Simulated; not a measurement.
# Monolayer SnF₄ as photoemission might map it

A single sheet of SnF₄, cut from the crystal (space group P1), with relaxed atoms (a = 4.879 Å and b = 4.875 Å in the plane). On the left, the states along lines of the zone; on the right, cuts at fixed wave vector, each scaled to its own maximum. Computed with r²SCAN (a plane-wave cutoff of 500 eV and 6 × 6 × 1 k-points). Zero is the highest filled state on the path.

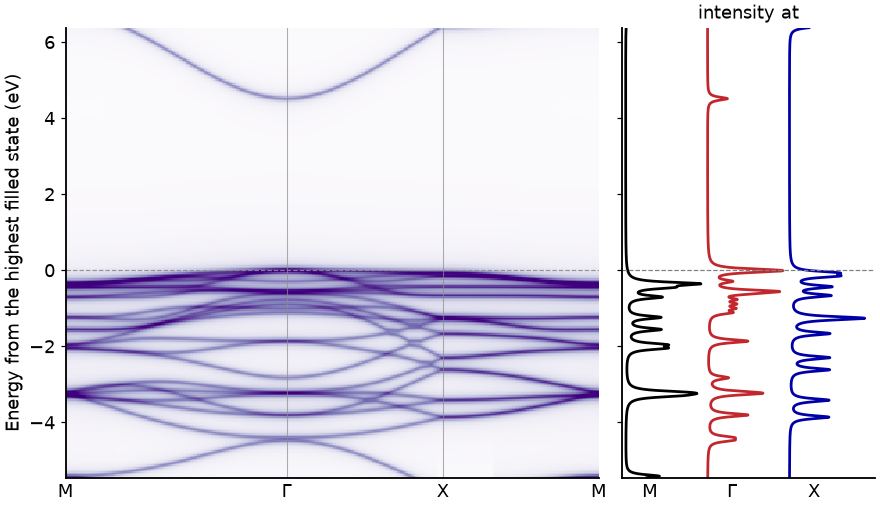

The gap on the path is 4.51 eV and direct, at Γ. Read downwards, the filled peaks at M begin at −0.36 and −0.44 eV.

For this picture levels are drawn 100 meV wide (full width at half height), and joined by number between the computed points, so a crossing can look like a narrow gap; dark means much weight. The map holds no matrix elements and no lifetime beyond the drawn width, so a measured spectrum would differ in brightness. Photoemission itself sees only the part below zero. Whether SnF₄ takes this crystal structure at room conditions isn't tested here. Gaps from this functional are too small as a rule. Spin–orbit coupling is left out; a second run with it takes the gap on the mesh from 4.51 to 4.50 eV.

Cost of the run (SCF, states at listed k-points, fields at the nuclei and DOS, r2SCAN, SnF4, 10 atoms, k-mesh 6×6×1, cutoff 500 eV): 69 s of wall time on 4 threads of Arm Neoverse V2, shared host.
